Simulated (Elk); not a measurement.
# Single-point calculation of In

The run: single-point calculation of In (I4/mmm, 1 atom in the cell). Method and program: DFT, LDA (Perdew-Wang), all-electron APW+lo, Dirac cores, scalar-relativistic bands; ground state, no spin polarisation (Elk 11.2.3 (patched build)).

The structure derives from an entry of the Crystallography Open Database.

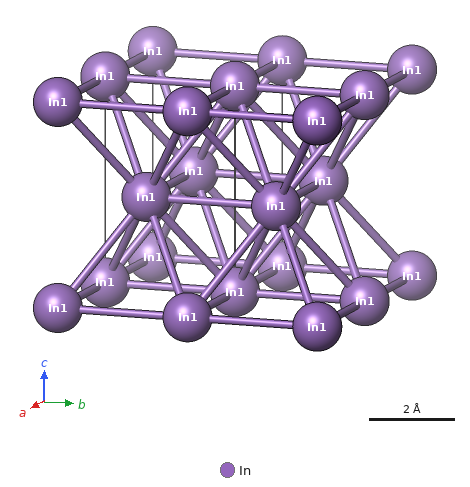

Figure 1. The input geometry (ball-and-stick view of the cell 2 times as large as that of the calculation, set on its symmetry axes, repeated 2 × 2 × 1, seen slightly off an axis; atoms are numbered from 1 in the order of the input). Near neighbours in the crystal (not all of them lie inside the picture): In has 12 In at 3.25 to 3.38 Å.

### Input file (elk.in)
```
tasks
  0

xctype
  3

rgkmax
  7.5

gmaxvr
  14.0

lmaxapw
  9

lmaxo
  7

lmaxi
  2

nrmtscf
  1.5

lradstp
  4

nempty
  5

epspot
  1e-06

epsengy
  0.0001

maxscl
  150

swidth
  0.001

sppath
  './'

avec
  -3.07169312380 3.07169312380 4.67461551449
  3.07169312380 -3.07169312380 4.67461551449
  3.07169312380 3.07169312380 -4.67461551449

atoms
  1
  'In.in'
  1
  0.000000000000 0.000000000000 0.000000000000   0.000 0.000 0.000

ngridk
  12 12 12
```

Run on 1 thread of Arm Neoverse V1, 112 GiB of memory available, shared host.

Launch command:
```bash
OMP_NUM_THREADS=1 elk
```

### Standard output
```
┌─────────────────────────────────┐
│ Elk code version 11.2.3 started │
└─────────────────────────────────┘

┌──────────────────┐
│ Current task : 0 │
└──────────────────┘

Warning(gndstate): core states of species 1 leak from the muffin-tin :   0.1305212334E-03

┌──────────────────┐
│ Elk code stopped │
└──────────────────┘
```

### INFO.OUT (set-up, first and last loops)
```
┌─────────────────────────┐
│ Elk code version 11.2.3 │
└─────────────────────────┘

All units are atomic (Hartree, Bohr, etc.)

┌─────────────────────────────────────────────────┐
│ Ground-state run starting from atomic densities │
└─────────────────────────────────────────────────┘

Lattice vectors :
  -3.071693124       3.071693124       4.674615514
   3.071693124      -3.071693124       4.674615514
   3.071693124       3.071693124      -4.674615514

Reciprocal lattice vectors :
  0.2478107238E-16   1.022756026      0.6720537002
   1.022756026      0.2478107238E-16  0.6720537002
   1.022756026       1.022756026      0.1817419457E-16

Unit cell volume      :    176.4255738
Brillouin zone volume :    1.405976516

Muffin-tin inner radius fraction :   0.1000000000E-01

Nuclei treated as point charges

Species : 1 (In)
 parameters loaded from : In.in
 name : indium
 nuclear charge    :   -49.00000000
 electronic charge :    49.00000000
 atomic mass :    209300.4102
 muffin-tin radius :    2.600000000
 number of radial points in muffin-tin :    897
 inner part over the whole radius :   0.9845637000E-02
 number on inner part of muffin-tin    :    645
 approximate nuclear radius :   0.8768807633E-04
 number of mesh points to nuclear radius :    335
 atomic positions (lattice), magnetic fields (Cartesian) :
  1 :   0.00000000  0.00000000  0.00000000    0.00000000  0.00000000  0.00000000

Total number of atoms per unit cell :    1
Total muffin-tin volume :    73.62217664
 ratio of muffin-tin to unit cell volume :   0.4172987797

Spin treatment :
 spin-unpolarised

Number of Bravais lattice symmetries :   16
Number of crystal symmetries         :   16
Crystal has inversion symmetry
Real symmetric eigensolver will be used

k-point grid :     12    12    12
k-point offset :    0.000000000       0.000000000       0.000000000
k-point set is reduced with full crystal symmetry group
Total number of k-points :      163

Muffin-tin radius times maximum |G+k| :    7.500000000
 using average radius
Maximum |G+k| for APW functions       :    2.884615385
Maximum (1/2)|G+k|²                   :    4.160502959
Maximum |G| for potential and density :    14.00000000
Constant for pseudocharge density :    9
 order of it for each species :   16
 order of it for pair densities of each species (exact exchange by exxq0 0: 17) :   11
Radial integration step length :    4

G-vector grid sizes :     30    30    30
Number of G-vectors :     8161

Maximum angular momentum used for
 APW functions            :    9
 outer part of muffin-tin :    7
 inner part of muffin-tin :    2

Total nuclear charge    :   -49.00000000
Total core charge       :    30.00000000
Total valence charge    :    19.00000000
Total excess charge     :    0.000000000
Total electronic charge :    49.00000000

Effective Wigner radius, rₛ :   0.9508068087

Number of empty states         :      5
Total number of valence states :     15
Total number of core states    :     30

Third-order local-orbitals added for an l without core states : T
Total number of local-orbitals :     17

Exchange-correlation functional :      3     0     0
 Perdew-Wang/Ceperley-Alder, Phys. Rev. B 45, 13244 (1992)
 gradient requirement :    0
 local density approximation (LDA)

Smearing type :    3
 Fermi-Dirac
Smearing width :   0.1000000000E-02
Effective electronic temperature (K) :    315.7750248

Mixing type :    3
 Broyden mixing, J. Phys. A: Math. Gen. 17, L317 (1984)

Kohn-Sham potential initialised from atomic data

┌──────────────────────────────┐
│ Self-consistent loop started │
└──────────────────────────────┘

┌─────────────────┐
│ Loop number : 1 │
└─────────────────┘

Energies :
 Fermi                       :     0.10952774139399
 sum of occupied eigenvalues :     -3542.7201961861
 electron kinetic            :      6171.9947822079
 core electron kinetic       :      5961.5164786319
 Coulomb                     :     -11895.538477575
 Coulomb potential           :     -9508.5929268855
 nuclear-nuclear             :     -618.15080653836
 electron-nuclear            :     -13060.010953980
 Hartree                     :      1782.6232829432
 Madelung                    :     -7141.2420141320
 xc potential                :     -206.12205150853
 exchange                    :     -150.02564873830
 correlation                 :     -4.6811162801384
 electron entropic           :    -0.33910910847711E-04
 total energy                :     -5878.2504942962

Charges :
 core                        :    30.00000000
 valence                     :    19.00000000
 interstitial                :    1.704140236
 muffin-tins (core leakage)
  species : 1 (In)
   atom 1                    :    47.29585976     (  0.1355438802E-03)
 total in muffin-tins        :    47.29585976
 total calculated charge     :    48.99984263
 total charge                :    49.00000000
 error                       :   0.1573669031E-03

[... loops left out ...]

┌──────────────────┐
│ Loop number : 15 │
└──────────────────┘

Energies :
 Fermi                       :     0.20127882884345
 sum of occupied eigenvalues :     -3539.6008925632
 electron kinetic            :      6173.6405260186
 core electron kinetic       :      5961.9131562005
 Coulomb                     :     -11896.943364587
 Coulomb potential           :     -9507.9867259665
 nuclear-nuclear             :     -618.15080653836
 electron-nuclear            :     -13063.420849207
 Hartree                     :      1784.6282911584
 Madelung                    :     -7142.9500016033
 xc potential                :     -205.25469261531
 exchange                    :     -150.10159788511
 correlation                 :     -4.6831134635728
 electron entropic           :    -0.33540997932866E-04
 total energy                :     -5878.0875834576

Charges :
 core                        :    30.00000000
 valence                     :    19.00000000
 interstitial                :    1.678368861
 muffin-tins (core leakage)
  species : 1 (In)
   atom 1                    :    47.32163114     (  0.1305212334E-03)
 total in muffin-tins        :    47.32163114
 total calculated charge     :    48.99984501
 total charge                :    49.00000000
 error                       :   0.1549851909E-03

┌──────────────────────────────┐
│ Self-consistent loop stopped │
└──────────────────────────────┘

Warning : core states of species 1 leak from the muffin-tin :   0.1305212334E-03

Wrote STATE.OUT
```

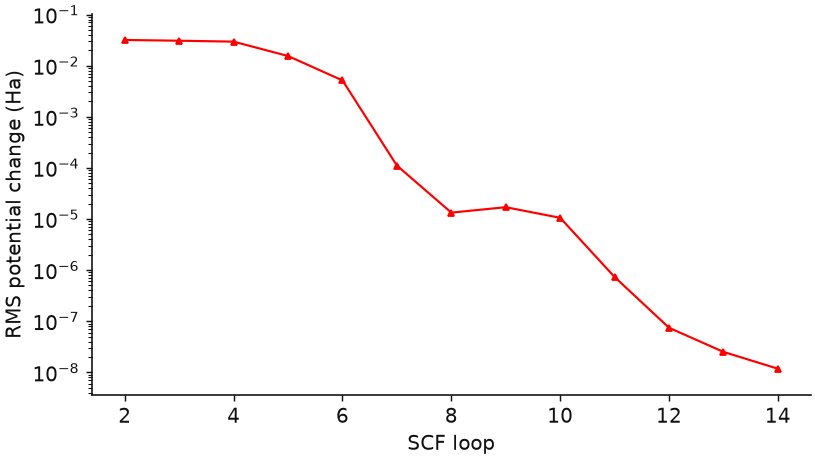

Figure 2. Convergence of the self-consistent field: RMS potential change against the SCF loop. The residual falls almost steadily, with no more than small rises.

### Results in brief

| quantity | value |
| --- | --- |
| outcome | converged |
| space group (tolerance 0.01 Å) | I4/mmm (139) |
| total energy | −5878.087583 hartree |
| Fermi energy | 0.201279 hartree |
| wall time | 14 s |
| peak memory | 0.05 GiB |

The program warns: core states of species 1 leak from the muffin-tin.
